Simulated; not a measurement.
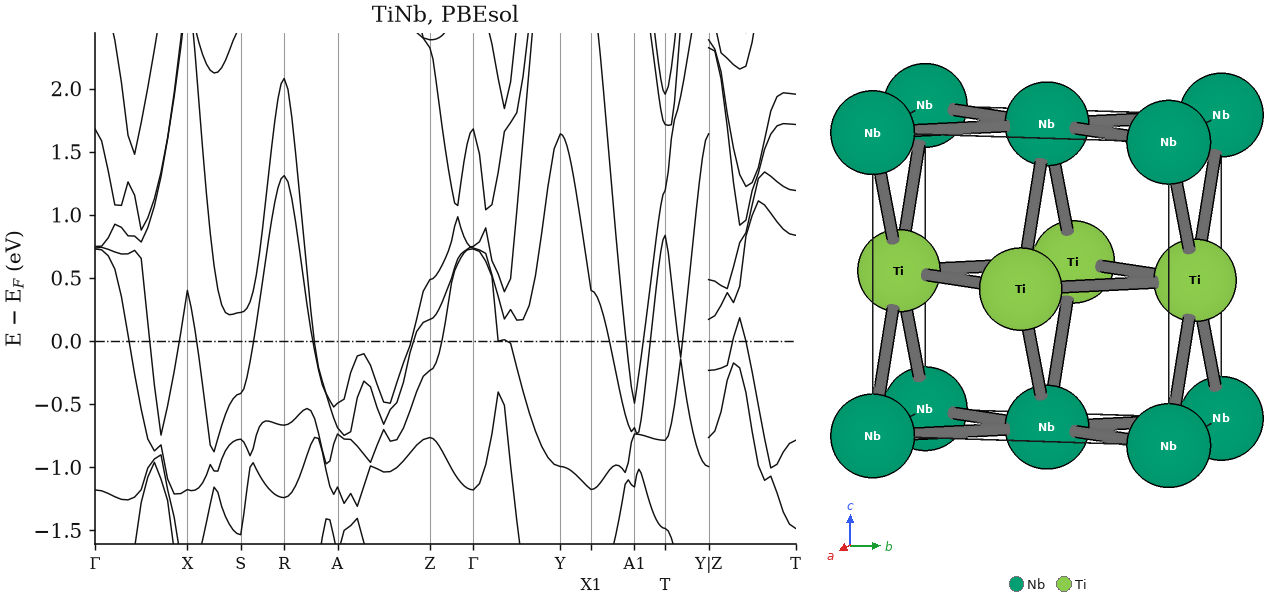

Band structure, beside the structure. Energies are counted from the Fermi level.

Structure: TiNb, space group Cmmm (No. 65), 2 atoms in the primitive cell; a = 2.84 Å, b = 2.84 Å, c = 4.65 Å, α = 90.00°, β = 90.00°, γ = 109.41°.

Method: PBEsol, PseudoDojo standard (PBEsol files), no spin polarisation, no spin-orbit coupling, 10×10×6 k mesh, 1143 eV cutoff, Fermi-Dirac smearing of 0.05 eV.

**Is there a gap at the Fermi level?**

A metal: bands cross the Fermi level along this path.

With so many states at the Fermi level a magnetic or distorted state may lie lower. The cell is at −6 GPa in this functional. The cell comes from a database of computed structures, and whether it is the stable form of this composition wasn't checked. Bands are joined in order of energy, so crossings between the computed points show as kinks or gaps. In reduced coordinates of the cell that was run, X is (0.375, 0.375, 0), S is (0, 0.5, 0), R is (0, 0.5, 0.5), A is (0.375, 0.375, 0.5), Z is (0, 0, 0.5), Y is (−0.5, 0.5, 0), X1 is (−0.375, 0.625, 0), A1 is (−0.375, 0.625, 0.5) and T is (−0.5, 0.5, 0.5).

Time and hardware: the PBEsol band structure behind this (2 atoms in its input) needed 34 s of wall time on 2 threads of AMD EPYC (Zen 3), with a peak memory of 0.61 GiB. The command was `dft run input.yaml --threads 2 --pin off --max-ram 5632MiB --backend cpu --events-out ev --progress --plain --runs-dir out`. The host was shared with other jobs. The program was a development build.
